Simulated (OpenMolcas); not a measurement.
**Cu³⁺: multiconfigurational calculation**

- system: Cu³⁺, among 4 point charges of −1.5 e at 1.79 Å, tetrahedron (Td), whose field is part of the energies.
- method: state-averaged CASSCF, active space 8 electrons in the shell 3d, basis ANO-RCC-VDZP, DKH2 scalar Hamiltonian, spin-orbit coupling by RASSI with atomic mean-field integrals (OpenMolcas)

**Input**
```
&GATEWAY
Coord
1

Cu 0.0 0.0 0.0
Basis=ANO-RCC-VDZP
Group=NoSym
NoMove
AngMom=0.0 0.0 0.0
AMFI
XField
4 Angstrom 0
1.033457 1.033457 1.033457 -1.500000
1.033457 -1.033457 -1.033457 -1.500000
-1.033457 1.033457 -1.033457 -1.500000
-1.033457 -1.033457 1.033457 -1.500000
&SEWARD
&RASSCF
FileOrb=start.orb
Symmetry=1
Spin=3
nActEl=8 0 0
Inactive=9
Ras2=5
CIRoot=10 10 1
SDav=10
CIMx=300
Iter=120 100
PrWF=0.3
OrbListing=Nothing
MaxOrb=0
>>> COPY $Project.JobIph JOB001
&RASSCF
FileOrb=start.orb
Symmetry=1
Spin=1
nActEl=8 0 0
Inactive=9
Ras2=5
CIRoot=15 15 1
SDav=15
CIMx=300
Iter=120 100
PrWF=0.3
OrbListing=Nothing
MaxOrb=0
>>> COPY $Project.JobIph JOB002
&RASSI
NrOfJobIphs=2 10 15
1 2 3 4 5 6 7 8 9 10
1 2 3 4 5 6 7 8 9 10 11 12 13 14 15
IphNames
JOB001
JOB002
EJob
SpinOrbit
DIPRint=1.0
SOCoupling=1000.0
Subsets=2
Property=9
'ANGMOM' 1 'ANGMOM' 2 'ANGMOM' 3 'MLTPL  1' 1 'MLTPL  1' 2 'MLTPL  1' 3
'AMFI' 1 'AMFI' 2 'AMFI' 3
SOProperty=3
'ANGMOM' 1 'ANGMOM' 2 'ANGMOM' 3
```

The file start.orb holds starting orbitals from an earlier step. A driver script formed the levels outside the program, from RASSI's spin-orbit matrix and the active-space energies, averaged over the components of each term or state.

Launched with:
```bash
OMP_NUM_THREADS=1 MOLCAS_MEM=1689 MOLCAS_PROJECT=a pymolcas a.inp > a.log  # once for each step of the input, in one work folder
```

**The program's output (extracts)**
```
--- SEWARD ---
Basis set label: CU.ANO-RCC...5S4P2D1F.

      Electronic valence basis set:
      ------------------
      Associated Effective Charge  29.000000 au
      Associated Actual Charge     29.000000 au
      Nuclear Model: Point charge

      Shell  nPrim  nBasis  Cartesian Spherical Contaminant
         s      21       5        X
         p      15       4        X
         d      10       2                 X
         f       6       1                 X
                  Relativistic Douglas-Kroll-Hess integrals:
                    - DKH order of Hamiltonian: 2
                    - DKH order of Properties : 0
                  Atomic mean-field integrals
--- RASSCF ---
Wave function specifications:
      -----------------------------

      Number of closed shell electrons          18
      Number of electrons in active shells       8
      Max number of holes in RAS1 space          0
      Max nr of electrons in RAS3 space          0
      Number of inactive orbitals                9
      Number of active orbitals                  5
      Number of secondary orbitals              20
      Spin quantum number                      1.0
      State symmetry                             1
Orbital specifications:
      -----------------------

      Symmetry species                           1
                                                 a
      Frozen orbitals                            0
      Inactive orbitals                          9
      Active orbitals                            5
      RAS1 orbitals                              0
      RAS2 orbitals                              5
      RAS3 orbitals                              0
      Secondary orbitals                        20
      Deleted orbitals                           0
      Number of basis functions                 34
      Number of CSFs                            10
      Number of root(s) required                10
      Iter CI   SX   CI       RASSCF       Energy    max ROT     max BLB   max BLB  Level Ln srch  Step   QN
          iter iter root      energy       change     param      element    value   shift minimum  type update
 Nr of preliminary CI iterations:   1
      Total energies have been shifted. Add                -1000.00 au
        1   1    6    0  -655.79557229    0.00E+00  -1.47E-01*  10  23 1  7.48E-01*  0.00   0.00    SX    NO
        2   1    7    0  -656.10020966   -3.05E-01* -8.12E-02    7  20 1  4.83E-01*  0.00   0.00    SX    NO
        3   1    7    0  -656.14556019   -4.54E-02*  6.63E-02    9  22 1 -2.90E-01*  0.00   0.00    SX    NO
        4   1    7    0  -656.17266315   -2.71E-02*  5.23E-02    8  21 1  2.36E-01*  0.00   0.00    SX    NO
        5   1    7    0  -656.18386217   -1.12E-02*  2.13E-02    9  22 1 -1.89E-01*  0.00   0.55    LS   YES
        6   1    6    0  -656.20934714   -2.55E-02* -2.73E-03   10  23 1  1.78E-02*  0.00   1.11    QN   YES
        7   1    5    0  -656.20960730   -2.60E-04*  7.83E-05    9  22 1  1.22E-03*  0.00   0.96    QN   YES
        8   1    4    0  -656.20960786   -5.59E-07*  7.41E-06    9  22 1  9.24E-05   0.00   1.05    QN   YES
        9   1    3    0  -656.20960786   -4.88E-09   1.62E-06   13  26 1  5.95E-06   0.00   1.11    QN   YES
      Convergence after  9 iterations
       10   1    3    0  -656.20960786   -8.07E-11   1.62E-06    9  22 1 -8.82E-07   0.00   1.11    QN   YES
      Natural orbitals and occupation numbers for root  1
      sym 1:   1.063790   1.063790   1.936210   1.936210   2.000000
      Natural orbitals and occupation numbers for root  2
      sym 1:   1.901299   1.098701   1.901299   1.098701   2.000000
      Natural orbitals and occupation numbers for root  3
      sym 1:   1.031764   1.968236   1.031764   2.000000   1.968236
::    RASSCF root number  1 Total energy:  -1656.24338974
::    RASSCF root number  2 Total energy:  -1656.24338974
::    RASSCF root number  3 Total energy:  -1656.24338974
::    RASSCF root number  4 Total energy:  -1656.23840907
::    RASSCF root number  5 Total energy:  -1656.23840907
::    RASSCF root number  6 Total energy:  -1656.23840907
::    RASSCF root number  7 Total energy:  -1656.23223726
::    RASSCF root number  8 Total energy:  -1656.13948166
::    RASSCF root number  9 Total energy:  -1656.13948166
::    RASSCF root number 10 Total energy:  -1656.13948166
--- RASSCF ---
Wave function specifications:
      -----------------------------

      Number of closed shell electrons          18
      Number of electrons in active shells       8
      Max number of holes in RAS1 space          0
      Max nr of electrons in RAS3 space          0
      Number of inactive orbitals                9
      Number of active orbitals                  5
      Number of secondary orbitals              20
      Spin quantum number                      0.0
      State symmetry                             1
Orbital specifications:
      -----------------------

      Symmetry species                           1
                                                 a
      Frozen orbitals                            0
      Inactive orbitals                          9
      Active orbitals                            5
      RAS1 orbitals                              0
      RAS2 orbitals                              5
      RAS3 orbitals                              0
      Secondary orbitals                        20
      Deleted orbitals                           0
      Number of basis functions                 34
      Number of CSFs                            15
      Number of root(s) required                15
      Iter CI   SX   CI       RASSCF       Energy    max ROT     max BLB   max BLB  Level Ln srch  Step   QN
          iter iter root      energy       change     param      element    value   shift minimum  type update
 Nr of preliminary CI iterations:   1
      Total energies have been shifted. Add                -1000.00 au
        1   1    5    0  -656.11303718    0.00E+00   3.02E-03   14  27 1 -1.15E-02*  0.00   0.00    SX    NO
        2   1    6    0  -656.11311491   -7.77E-05* -1.95E-03    9  20 1 -1.11E-02*  0.00   0.00    SX    NO
        3   1    6    0  -656.11313390   -1.90E-05* -1.76E-03    9  20 1  7.93E-03*  0.00   0.00    SX    NO
        4   1    6    0  -656.11314676   -1.29E-05*  1.49E-03    9  20 1 -7.01E-03*  0.00   0.00    SX    NO
        5   1    6    0  -656.11315624   -9.48E-06*  6.83E-04    9  20 1  5.95E-03*  0.00   0.54    LS   YES
        6   1    4    0  -656.11318170   -2.55E-05* -3.18E-06   14  27 1 -1.99E-05   0.00   1.00    QN   YES
        7   1    3    0  -656.11318171   -4.62E-10   1.90E-07    9  20 1 -2.43E-06   0.00   1.05    QN   YES
      Convergence after  7 iterations
        8   1    3    0  -656.11318171   -4.09E-12   1.90E-07    9  20 1 -3.13E-07   0.00   1.05    QN   YES
      Natural orbitals and occupation numbers for root  1
      sym 1:   1.991790   1.407682   1.374169   1.543753   1.682605
      Natural orbitals and occupation numbers for root  2
      sym 1:   1.953547   1.355383   1.786955   1.424033   1.480082
      Natural orbitals and occupation numbers for root  3
      sym 1:   1.442360   1.467518   1.767487   1.962138   1.360497
::    RASSCF root number  1 Total energy:  -1656.15833588
::    RASSCF root number  2 Total energy:  -1656.15833588
::    RASSCF root number  3 Total energy:  -1656.15833588
::    RASSCF root number  4 Total energy:  -1656.15565007
::    RASSCF root number  5 Total energy:  -1656.15565007
::    RASSCF root number  6 Total energy:  -1656.11216870
::    RASSCF root number  7 Total energy:  -1656.11216870
::    RASSCF root number  8 Total energy:  -1656.11216870
::    RASSCF root number  9 Total energy:  -1656.10930597
::    RASSCF root number 10 Total energy:  -1656.10930597
::    RASSCF root number 11 Total energy:  -1656.10920798
::    RASSCF root number 12 Total energy:  -1656.10920798
::    RASSCF root number 13 Total energy:  -1656.10920798
::    RASSCF root number 14 Total energy:  -1656.10819355
::    RASSCF root number 15 Total energy:  -1655.92048226
--- RASSI ---
SPIN-FREE ENERGIES:
  (Shifted by EMIN (a.u.) =      -1656.2433897350)

 SF State       Relative EMIN(au)   Rel lowest level(eV)    D:o, cm**(-1)      L_eff

     1             0.0000000000        0.0000000000              0.0000         3.0
     2             0.0000000000        0.0000000000              0.0000         3.0
     3             0.0000000000        0.0000000000              0.0000         3.0
     4             0.0049806673        0.1355308625           1093.1301         3.0
     5             0.0049806673        0.1355308625           1093.1301         3.0
     6             0.0049806673        0.1355308625           1093.1301         3.0
     7             0.0111524752        0.3034743107           2447.6854         3.0
    11             0.0850538502        2.3144331703          18667.1624         2.0
    12             0.0850538502        2.3144331703          18667.1624         2.0
    13             0.0850538502        2.3144331703          18667.1624         2.0
    14             0.0877396672        2.3875179738          19256.6311         2.0
    15             0.0877396672        2.3875179738          19256.6311         2.0
    10             0.1039080773        2.8274828261          22805.1870         1.0
     8             0.1039080773        2.8274828261          22805.1870         1.0
     9             0.1039080773        2.8274828261          22805.1870         1.0
    16             0.1312210355        3.5707062804          28799.6884         4.0
    17             0.1312210355        3.5707062804          28799.6884         4.0
    18             0.1312210355        3.5707062804          28799.6884         4.0
    19             0.1340837604        3.6486049928          29427.9839         4.0
    20             0.1340837604        3.6486049928          29427.9839         4.0
    21             0.1341817588        3.6512716654          29449.4920         4.0
    22             0.1341817588        3.6512716654          29449.4920         4.0
    23             0.1341817588        3.6512716654          29449.4920         4.0
    24             0.1351961835        3.6788755681          29672.1325         4.0
    25             0.3229074749        8.7867600203          70869.9990         0.0
     Dipole printing threshold changed to   1.00000000E+00

++ Dipole transition strengths (spin-free states):
   -----------------------------------------------
     for osc. strength at least  1.00000000E+00

  ( Max oscillator strength is only    2.2456542737389349E-007 )
--
Eigenvalues of complex Hamiltonian:
   -----------------------------------
  (Shifted by EMIN (a.u.) =      -1656.2433897350)

 SO State       Relative EMIN(au)   Rel lowest level(eV)    D:o, cm**(-1)     J-value

     1            -0.0066034111        0.0000000000              0.0000         3.2
     2            -0.0052856823        0.0358572271            289.2080         3.4
     3            -0.0052856823        0.0358572271            289.2080         3.7
     4            -0.0052856823        0.0358572271            289.2080         2.2
     5            -0.0038172664        0.0758148601            611.4881         3.3
     6            -0.0038172664        0.0758148601            611.4881         3.0
     7            -0.0011582110        0.1481714422           1195.0833         2.9
     8            -0.0011582110        0.1481714422           1195.0833         2.9
     9            -0.0011582110        0.1481714422           1195.0833         3.2
    10             0.0056660770        0.3338697785           2692.8414         2.4
    11             0.0056660770        0.3338697785           2692.8414         2.4
    12             0.0056660770        0.3338697785           2692.8414         2.4
    13             0.0058146844        0.3379135932           2725.4569         2.2
    14             0.0058146844        0.3379135932           2725.4569         2.2
    15             0.0058146844        0.3379135932           2725.4569         2.8
    16             0.0071448479        0.3741091866           3017.3941         2.4
    17             0.0102671091        0.4590702397           3702.6512         1.1
    18             0.0102671091        0.4590702397           3702.6512         2.0
    19             0.0151649639        0.5923476603           4777.6061         2.0
    20             0.0151649639        0.5923476603           4777.6061         1.5
    21             0.0151649639        0.5923476603           4777.6061         2.0
    22             0.0836246204        2.4552298152          19802.7640         1.7
    23             0.0836246204        2.4552298152          19802.7640         1.7
    24             0.0836246204        2.4552298152          19802.7640         1.3
    25             0.0857942863        2.5142694305          20278.9506         1.8
    26             0.0857942863        2.5142694305          20278.9506         1.3
    27             0.1038151173        3.0046412255          24234.0658         1.8
    28             0.1038151173        3.0046412255          24234.0658         1.1
    29             0.1038151173        3.0046412255          24234.0658         1.8
    30             0.1042278237        3.0158715369          24324.6444         2.0
    31             0.1042278237        3.0158715369          24324.6444         1.0
    32             0.1060616275        3.0657718820          24727.1178         0.6
    33             0.1060616275        3.0657718820          24727.1178         1.0
    34             0.1060616275        3.0657718820          24727.1178         0.6
    35             0.1076982232        3.1103059184          25086.3090         0.0
    36             0.1313677186        3.7543856999          30281.1628         3.0
    37             0.1313677186        3.7543856999          30281.1628         3.3
    38             0.1313677186        3.7543856999          30281.1628         3.3
    39             0.1342402196        3.8325504357          30911.6039         3.1
    40             0.1342402196        3.8325504357          30911.6039         3.2
    41             0.1343156932        3.8346041751          30928.1685         1.9
Weights of the five most important spin-orbit-free states for each spin-orbit state.

 SO State  Total energy (au)           Spin-free states, spin, and weights
 -------------------------------------------------------------------------------------------------------
    1        -0.006603       2 1.0  0.3330    1 1.0  0.3330    3 1.0  0.3330   24 0.0  0.0009   10 1.0  0.0000
    2        -0.005286       3 1.0  0.3789    1 1.0  0.3410    2 1.0  0.1022    4 1.0  0.0725    6 1.0  0.0544
    3        -0.005286       2 1.0  0.3903    3 1.0  0.2915    1 1.0  0.1403    6 1.0  0.0883    5 1.0  0.0583
    4        -0.005286       1 1.0  0.3408    2 1.0  0.3296    3 1.0  0.1516    4 1.0  0.0741    5 1.0  0.0686
    5        -0.003817       2 1.0  0.2978    5 1.0  0.1959    3 1.0  0.1395    4 1.0  0.1393    6 1.0  0.1371
    6        -0.003817       1 1.0  0.2617    3 1.0  0.2116    6 1.0  0.1777    4 1.0  0.1755    5 1.0  0.1190
    7        -0.001158       3 1.0  0.2090    4 1.0  0.1914    6 1.0  0.1877    2 1.0  0.1517    7 1.0  0.1168
    8        -0.001158       5 1.0  0.1917    1 1.0  0.1592    3 1.0  0.1460    4 1.0  0.1430    2 1.0  0.1214
    9        -0.001158       1 1.0  0.2015    5 1.0  0.1874    2 1.0  0.1535    6 1.0  0.1469    4 1.0  0.1215
   10         0.005666       7 1.0  0.2449    2 1.0  0.2379    3 1.0  0.2230    6 1.0  0.0963    1 1.0  0.0801
   11         0.005666       7 1.0  0.2449    3 1.0  0.2063    1 1.0  0.2021    2 1.0  0.1326    6 1.0  0.1012
   12         0.005666       1 1.0  0.2588    7 1.0  0.2449    2 1.0  0.1705    3 1.0  0.1117    4 1.0  0.1044
```

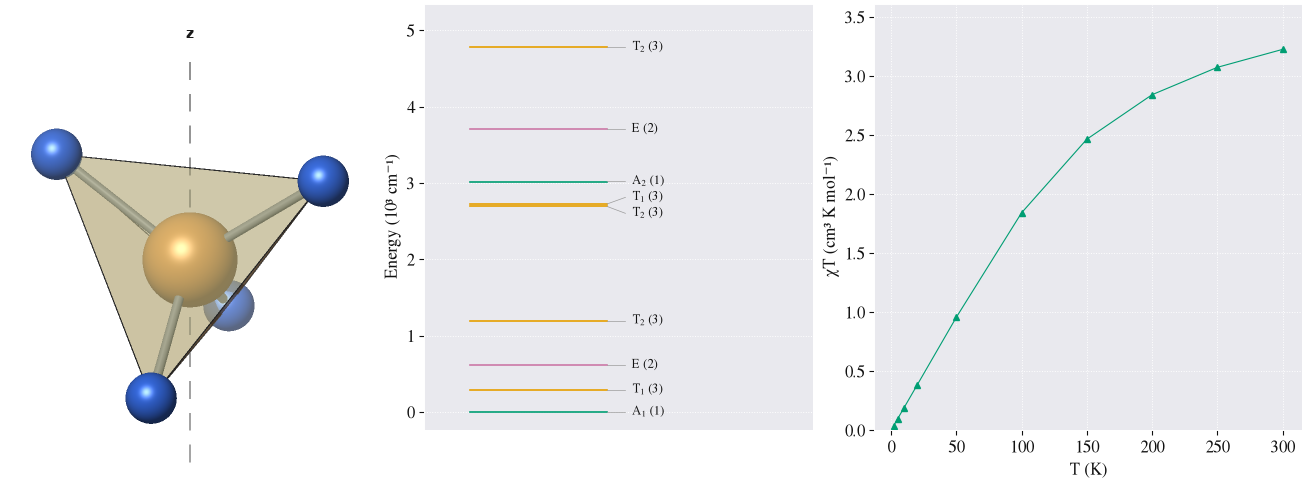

**Figure 1.** Cu³⁺ (3d⁸) among 4 point charges of −1.5 e at 1.79 Å, arranged as: tetrahedron (Td), with its levels and susceptibility. Labels give the representation in O, Td, D4 or D3 as the site allows (double group for half-integer spin) where it could be assigned and, in brackets, the degeneracy; spin-free states, where drawn, share the zero of the spin-orbit levels. Powder susceptibility by Van Vleck's formula. The ground level is A₁, non-degenerate, 100 % from states of spin multiplicity 3. The next level lies at 289 cm⁻¹ (T₁). χT is 0.0383 cm³ K mol⁻¹ at 2 K and 3.23 at 300 K, an effective moment of 5.08 μB.

**Results in brief**

- outcome: converged
- energy of the lowest spin-free term: −1656.24339 hartree
- energy of the lowest spin-orbit level: −1656.24999 hartree
- largest spread among components of a term: 0.0 cm⁻¹
- hardware: 1 thread of Arm Neoverse V2, 24 GiB of memory available, shared host
- wall time: 4.2 s

**Remarks**

Without dynamic correlation the splittings between terms come out too large, often by 20 to 50 %. To bear in mind: point charges lack covalency, field too small at true ligand charges.
